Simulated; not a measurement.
# LiCl: phonons and Grüneisen parameters

How does the lattice vibrate, and how do the modes shift with volume? Displacements sample a 2×2×2 mesh. Runs: cell and atoms relaxed (PAW); reference run (PAW); volume scaled by 0.980 (PAW); volume scaled by 1.020 (PAW); mode Grüneisen parameters (PAW); linear response at the zone centre with the field response (PAW).

The COD entry's cell or inner coordinates are ideal or old and differ from later refinements, so a difference from it is no clean test against experiment.

Computed with an electronic-structure code (DFT r²SCAN, frozen-core PAW, scalar-relativistic unless said, unless a step's input says otherwise).

1 further run of the same task is left out (set aside as unsound or not needed).

### 1 The starting structure

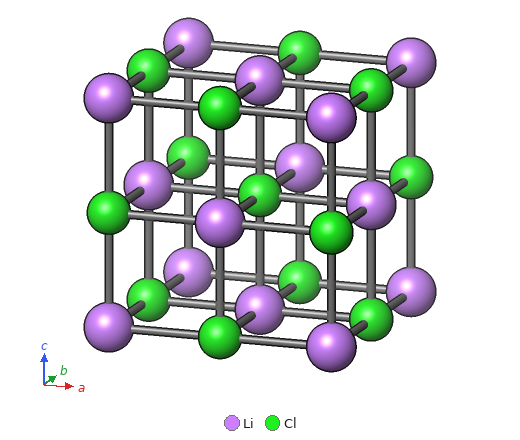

The starting structure, seen slightly off an axis (lithium purple, chlorine green). Atoms on the faces are drawn again on the opposite ones. The cell drawn here is the conventional one.

Structure file:

```
Li Cl
1.0
     0.00000    2.56477    2.56477
     2.56477    0.00000    2.56477
     2.56477    2.56477    0.00000
Li Cl
1 1
Direct
  0.00000 0.00000 0.00000
  0.50000 0.50000 0.50000
```

Cartesian axes are those of the input's lattice vectors. The structure goes back to a database entry.

### 2 Cell and atoms relaxed, PAW

input.yaml reads:

```yaml
crystal:
  lattice:
    - [0.0, 2.56477, 2.56477]
    - [2.56477, 0.0, 2.56477]
    - [2.56477, 2.56477, 0.0]
  atoms:
    - { symbol: Li, position: [0.0, 0.0, 0.0] }
    - { symbol: Cl, position: [0.5, 0.5, 0.5] }
kpoints:
  mp_grid: { grid: [12, 12, 12] }
scf:
  occupations: { method: fermi_dirac, width: 0.08 }
hamiltonian:
  xc: r2scan
  pseudopotentials: { kind: paw }
relax:
  f_tol: 0.002
  max_steps: 80
  cell: {}
output:
  forces: true
  stress: true
```

Command:

```bash
$ dft run input.yaml --threads 2 --pin off --max-ram 5120MiB --backend cpu --events-out ev --progress --plain --runs-dir out
```

### 3 Reference run, PAW

input.yaml reads:

```yaml
crystal:
  lattice:
    - [0.0, 2.55619860088, 2.55619860088]
    - [2.55619860088, 0.0, 2.55619860088]
    - [2.55619860088, 2.55619860088, 0.0]
  atoms:
    - { symbol: Li, position: [0.0, 0.0, 0.0] }
    - { symbol: Cl, position: [0.5, 0.5, 0.5] }
kpoints:
  mp_grid: { grid: [8, 8, 8] }
scf:
  occupations: { method: fixed }
hamiltonian:
  xc: r2scan
  pseudopotentials: { kind: paw }
phonons:
  qmesh: [2, 2, 2]
  qpath:
    path:
      - [0.0, 0.0, 0.0]
      - [0.5, 0.0, 0.5]
      - [0.625, 0.25, 0.625]
      - [0.375, 0.375, 0.75]
      - [0.0, 0.0, 0.0]
      - [0.5, 0.5, 0.5]
      - [0.5, 0.25, 0.75]
      - [0.5, 0.0, 0.5]
    npoints: 6
  temperatures: { t_min: 0, t_max: 1000, t_step: 100 }
```

### 4 Volume scaled by 0.980, PAW

input.yaml: that of step 3 with these lines changed.

```diff
@@ -2,5 +2,5 @@
   lattice:
-    - [0.0, 2.55619860088, 2.55619860088]
-    - [2.55619860088, 0.0, 2.55619860088]
-    - [2.55619860088, 2.55619860088, 0.0]
+    - [0.0, 2.53904238864, 2.53904238864]
+    - [2.53904238864, 0.0, 2.53904238864]
+    - [2.53904238864, 2.53904238864, 0.0]
   atoms:
```

### 5 Volume scaled by 1.020, PAW

input.yaml: that of step 4 with these lines changed.

```diff
@@ -2,5 +2,5 @@
   lattice:
-    - [0.0, 2.53904238864, 2.53904238864]
-    - [2.53904238864, 0.0, 2.53904238864]
-    - [2.53904238864, 2.53904238864, 0.0]
+    - [0.0, 2.57312756179, 2.57312756179]
+    - [2.57312756179, 0.0, 2.57312756179]
+    - [2.57312756179, 2.57312756179, 0.0]
   atoms:
```

### 7 Linear response at the zone centre with the field response, PAW

input.yaml reads:

```yaml
crystal:
  lattice:
    - [0.0, 2.55619860088, 2.55619860088]
    - [2.55619860088, 0.0, 2.55619860088]
    - [2.55619860088, 2.55619860088, 0.0]
  atoms:
    - { symbol: Li, position: [0.0, 0.0, 0.0] }
    - { symbol: Cl, position: [0.5, 0.5, 0.5] }
kpoints:
  mp_grid: { grid: [8, 8, 8] }
scf:
  occupations: { method: fixed }
hamiltonian:
  xc: r2scan
  pseudopotentials: { kind: paw }
phonons:
  method: dfpt
  dielectric: true
  rigid_motions: translations
```

(Steps that only read results are left out.)

**Question.** What will these runs give? Wanted: highest mode on the mesh, without the LO shift; optical modes at Γ; ε∞.

The runs gave:

| quantity | value |
| --- | --- |
| highest mode on the mesh, without the LO shift (PAW) | 403 cm⁻¹ |
| optical modes at Γ | 192 (T1u) cm⁻¹ |
| mean Grüneisen parameter at 300 K (PAW) | 2.10 |
| ε∞ | 2.83, 2.83, 2.83 |

No mode on the mesh is unstable; the highest lies at 403 cm⁻¹ by PAW. Weighted by heat capacity at 300 K the mean Grüneisen parameter of the sampled modes is 2.10, which points to expansion on heating. With the field of the polar modes, the highest mode near Γ lies at 400 cm⁻¹. Each set of modes is computed in the harmonic approximation. Cautions: frozen-core PAW files fitted under PBE, their cores solved anew for the functional of the run.

Wall-clock times, where recorded: r2SCAN relaxation (2 atoms), 4.6 s; r2SCAN phonon run (4 runs), 23 s to 1.7 min each. They ran on 2 threads of Intel Xeon Platinum 8488C (Sapphire Rapids). Each time covers all that its run computed. The hosts were shared with other jobs. The program was a development build.
